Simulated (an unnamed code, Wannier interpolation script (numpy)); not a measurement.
# Ni: cost and accuracy of the Hall conductivities, part 3 of 3

Aim: repeat the whole chain for Ni with tighter settings, and see what each step buys.

unnamed code; PBE, plane waves, spinors with spin–orbit coupling; Wannier interpolation.

So far. Step 8 (SCF on spinors, the unnamed code): The run ends ferromagnetic, in the typed pattern. Step 8 (SCF on spinors, the unnamed code): Against the run before, the free energy moves by -128 meV an atom.

## Step 10: Berry-phase sums

Level of this step: Wannier interpolation of PBE plane-wave DFT on spinors with spin-orbit coupling, norm-conserving fully relativistic potentials; rigid bands, intrinsic parts; majority spin along the axis (Wannier interpolation script (numpy)).

The script again builds its own model from the overlaps and sums it.

berry.in reads:

```
seed = w
model = projections
fermi_energy = 18.49342
temperature = 100
threads = 2
electrons = 10
moments = -0.000 0.000 0.647
meshes = 24 24 24  56 56 56  88 88 88
reduce_mesh = true
outer_window = 9.21 59.93
frozen_window = 9.21 22.49
subspace_iterations = 15
spread_steps = 150
start = atomic
l_leaves_out = 2  # p shells of the metals
broadening = 0.1
plane = -0.5 -0.0 -0.5  1 0 0  0 0 1
plane_points = 61
node_window = 0.2
node_mesh = 14
tight_binding_limit = true
bands_file = bands.tsv
path = 0 0 0  0.5 0 0.5  0.625 0.25 0.625  0.375 0.375 0.75  0 0 0  0.5 0.5 0.5
check_window = 1.5
```

Command:

```bash
$ python berry.py berry.in
```

What it wrote:

```text
Wannier interpolation of Berry-phase quantities

 bands 46, functions 18, k-points 512 (8 8 8), neighbours 8
 states in the outer window: 22 to 36; frozen: 10 to 12
 subspace: Omega_I = 10.6734 A^2 after 15 iterations; least singular value of the projections 8.05e-02; spread descent 18 steps; share on the trial orbitals 0.9940
 total spread 17.2879 A^2
   n      centre (A)                     spread (A^2)
   1    0.0000    0.0000    0.0000     1.3752
   2    0.0000    0.0000    0.0000     1.3818
   3    0.0000    0.0000    0.0000     1.7367
   4    0.0000    0.0000    0.0000     1.7575
   5    0.0000    0.0000    0.0000     1.7389
   6    0.0000    0.0000    0.0000     1.7556
[...]
sums are averaged over 16 operations of the point group (8 with time reversal)
 Fermi level of the model for 10 electrons at 100 K: 18.4970 eV (+4 meV from the typed one)

 bands on the path within 1.5 eV of the Fermi level: miss against the run's own, r.m.s. 6.3 meV, largest 58 meV (730 levels)
 model ready after 22 s

 anomalous Hall conductivity at the Fermi level (S/cm)
   mesh            T = 0: yz          zx          xy    |  T: yz          zx          xy       seconds   points summed
   24   24   24          0.0         0.0      2438.6  |         0.0         0.0      2345.5       4.2     13824
   56   56   56          0.0         0.0      2523.3  |         0.0         0.0      2848.7       5.9     20480
   88   88   88          0.0         0.0      2539.6  |         0.0         0.0      2405.9      18.6     64512
 mesh 24 24 24: spin Hall z:xy x:yz y:zx    1341.9    2219.3    1967.3; orbital    1284.6    1375.1    1278.0; Nernst   0.000   0.000   0.467
 mesh 56 56 56: spin Hall z:xy x:yz y:zx    1606.8    2250.2    1983.6; orbital    1328.2    1397.4    1168.2; Nernst   0.000   0.000   9.379
 mesh 88 88 88: spin Hall z:xy x:yz y:zx    1413.0    2212.7    1988.9; orbital    1286.8    1369.0    1124.9; Nernst   0.000   0.000  -0.295
 without the off-diagonal position elements, mesh 56 56 56, at T:         0.0         0.0      2848.7
 largest part removed by the averaging on the shifted mesh 24 24 24 (noise of model and mesh): ahc 151, shc 359, ohc 188

 at the Fermi level, T = 100 K: states below 10.000, density of states 1.673 /eV a cell
 anomalous Nernst conductivity yz zx xy (A/(m K)):     0.000     0.000    -0.295
 plasma energies xx yy zz (eV):    6.627    6.627    6.576
 spin moment of the model (muB):    0.000    0.000    0.647
 orbital moment about the atoms (muB):   0.0000   0.0000   0.0541
 spin Hall conductivity ((hbar/e) S/cm); rows current, columns field
   x         0.0        0.0        0.0
             0.0        0.0     2212.7
             0.0    -1988.9        0.0
   y         0.0        0.0    -2212.7
             0.0        0.0        0.0
          1988.9        0.0        0.0
   z         0.0     1413.0        0.0
         -1413.0        0.0        0.0
             0.0        0.0        0.0
 orbital (atom-centred) Hall conductivity ((hbar/e) S/cm); rows current, columns field
   x         0.0        0.0        0.0
             0.0        0.0     1369.0
             0.0    -1124.9        0.0
   y         0.0        0.0    -1369.0
             0.0        0.0        0.0
          1124.9        0.0        0.0
   z         0.0     1286.8        0.0
         -1286.8        0.0        0.0
             0.0        0.0        0.0
[...]
curvature map on 61 x 61 points: largest |Omega| x y z (A^2)      523.1      557.0     1446.0

 touching points of neighbouring bands within 0.2 eV: 32 found (10 s; the search isn't exhaustive)
    k (fractional)              lower band  E-EF (eV)  Chern number
   0.4681   0.4657  -0.0662        8       0.028 line or unresolved
   0.1067   0.1067  -0.2638       11      -0.021 line or unresolved
  -0.1067  -0.1067   0.2638       11      -0.021 line or unresolved
   0.4706   0.4636  -0.0658        8       0.028 line or unresolved
   0.3704   0.3704   0.2638       11      -0.021 line or unresolved
   0.3581   0.3581   0.0000       11      -0.062       +1
  -0.3581  -0.3581   0.0000       11      -0.062       -1
  -0.3704  -0.3704  -0.2638       11      -0.021 line or unresolved
   0.3452   0.0253   0.3706       10      -0.186 line or unresolved
   0.0253   0.3452   0.3706       10      -0.186 line or unresolved
  -0.1067  -0.3704   0.0000       11      -0.021 line or unresolved
  -0.3704  -0.1067   0.0000       11      -0.021 line or unresolved
  -0.0547  -0.3585  -0.4132        9      -0.162 line or unresolved
  -0.3585  -0.0547  -0.4132        9      -0.162 line or unresolved
   0.3787   0.3787   0.0000       10      -0.026       -1
   0.4628  -0.4717  -0.0089        8       0.028 line or unresolved
  -0.4717   0.4628  -0.0089        8       0.028 line or unresolved
  -0.0480   0.4520  -0.5000        8       0.011       -1
   0.4520  -0.0480  -0.5000        8       0.011       -1
   0.3704   0.1067   0.0000       11      -0.021 line or unresolved
   0.1067   0.3704   0.0000       11      -0.021 line or unresolved
  -0.3918  -0.3918  -0.0133        9      -0.028       -1
   0.0480  -0.4520  -0.5000        8       0.011       +1
  -0.4520   0.0480  -0.5000        8       0.011       +1
  -0.3787  -0.3787   0.0000       10      -0.026       +1
  -0.0517   0.3616   0.3099        9      -0.145 line or unresolved
   0.3616  -0.0517   0.3099        9      -0.145 line or unresolved
  -0.0327  -0.3994  -0.3890        9      -0.102       -1
  -0.3994  -0.0327  -0.3890        9      -0.102       -1
  -0.4667   0.4670   0.0003        8       0.028 line or unresolved
   0.4670  -0.4667   0.0003        8       0.028 line or unresolved
  -0.4766  -0.4598   0.0636        8       0.028 line or unresolved

 done after 67 s
```

Run time: 68 s. Hardware: 2 threads of Arm Neoverse V1, shared host; peak memory 0.7 GiB.

The model follows the run's bands within 1.5 eV of the Fermi energy to 6.3 meV r.m.s. and 58 meV at worst, inside the 50 and 400 meV that were set as limits.

On the meshes from coarse to fine the Hall conductivity along the spin axis at 100 K reads 2346, 2849 and 2406 S/cm. The last step changes it by about 18 %, so the sum is not converged.

On the meshes from coarse to fine the spin Hall component z:xy at 100 K reads 1342, 1607 and 1413 (hbar/e) S/cm. The last step changes it by about 14 %, so the sum is not converged.

## Step 11: Trends

```tsv
run	Hall conductivity along the spin axis (S/cm)	spin Hall conductivity ((hbar/e) S/cm)	miss along the path near the Fermi energy, r.m.s. (eV)	core-minutes
930 eV, SCF 8×8×8, Wannier 5×5×5	2819	1506	0.0327	6.7
1070 eV, SCF 10×10×10, Wannier 7×7×7	2375	1353	0.0125	5.6
1330 eV, SCF 13×13×13, Wannier 8×8×8	2406	1413	0.00625	12
```

The runs together. Table of anomalous Hall conductivity by shift of the Fermi energy, zero at the neutral filling:

```tsv
shift of the Fermi energy (eV)	930 eV, SCF 8×8×8, Wannier 5×5×5 (S/cm)	1070 eV, SCF 10×10×10, Wannier 7×7×7 (S/cm)	1330 eV, SCF 13×13×13, Wannier 8×8×8 (S/cm)
-1.50	-1608	-1341	-1230
-1.25	-587	-673	-303
-1.00	-1699	-1754	-1207
-0.75	-3381	-2984	-3472
-0.50	-595	-388	-665
-0.25	15.6	198	166
0.00	2819	2375	2406
0.25	1010	1055	1019
0.50	267	272	261
0.75	147	152	144
1.00	94.4	97.7	90.9
1.25	65.9	68	63
1.50	49	49.9	46.4
```

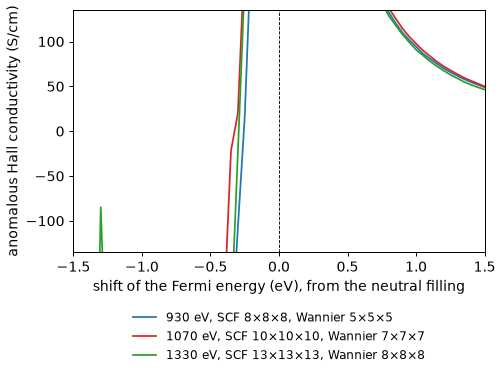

Anomalous Hall conductivity, plotted against shift of the Fermi energy.

## Step 12: Outcome

```json
{
  "Hall conductivity along the spin axis, 930 eV, SCF 8×8×8, Wannier 5×5×5": "2819 S/cm, in doubt",
  "Hall conductivity along the spin axis, 1070 eV, SCF 10×10×10, Wannier 7×7×7": "2375 S/cm, in doubt",
  "Hall conductivity along the spin axis, 1330 eV, SCF 13×13×13, Wannier 8×8×8": "2406 S/cm, in doubt"
}
```

What this shows: From the first to the last of the runs compared the Hall conductivity along the spin axis goes from 2819 to 2406 S/cm, at 1.7 times the cost; the last two runs differ by about 31, less than the last mesh step of their own sums (759), so at the Fermi energy no effect of these settings is shown. In doubt for 930 eV, SCF 8×8×8, Wannier 5×5×5: the Hall value (not converged in the mesh). In doubt for 1070 eV, SCF 10×10×10, Wannier 7×7×7: the Hall value (not converged in the mesh) and the spin Hall value (not converged in the mesh). In doubt for 1330 eV, SCF 13×13×13, Wannier 8×8×8: the Hall value (not converged in the mesh) and the spin Hall value (not converged in the mesh). The key l_leaves_out is set in some of the runs alone, so the orbital Hall values in their logs rest on different operators. The spin Hall value goes 1506 → 1353? → 1413? (? marks a value in doubt). Even the last cutoff lies under the one recommended for the potentials. The net moment goes 0.70 → 0.72 → 0.63 μB, and the miss along the path 33 → 12 → 6.3 meV. Only the intrinsic part is computed; wherever there are carriers, scattering adds side-jump and skew parts of either sign. The typed magnetic state was kept.

Computed beside measured (counted along the magnetisation):

```tsv
run	computed (S/cm)	measured	ratio
930 eV, SCF 8×8×8, Wannier 5×5×5	-2819	-646	4.36
1070 eV, SCF 10×10×10, Wannier 7×7×7	-2375	-646	3.68
1330 eV, SCF 13×13×13, Wannier 8×8×8	-2406	-646	3.72
```

**Verdict.** The last run gives 3.72 of the measured value, a clear miss. The cited paper computes -2203 S/cm itself, close to the value here, so the miss is not peculiar to this run. The direction of the moments in the measurement isn't matched here. Measured values hold side-jump and skew-scattering parts, disorder and temperature, and differ between samples; the intrinsic part is sensitive to where the functional puts states near the Fermi energy.

[Logs and program files are shortened in this print: banners, set-up blocks, solver, clock and traceback lines can be left out without a mark of their own.]

[Logs are printed without paths, hosts, clocks, repeated set-up lines and the standing remarks that a program may print on its own settings, such as how far it seeks lower states.]

[Hosts, paths, dates, database ids (printed as entryN), source tags and the programs' standing remarks are cut or masked in the printed files.]

[Where a cell is said to come from a database of computed structures, the database is the Materials Project.]

[Lattice constants of own cells that a recipe calls measured were typed without a cited source.]
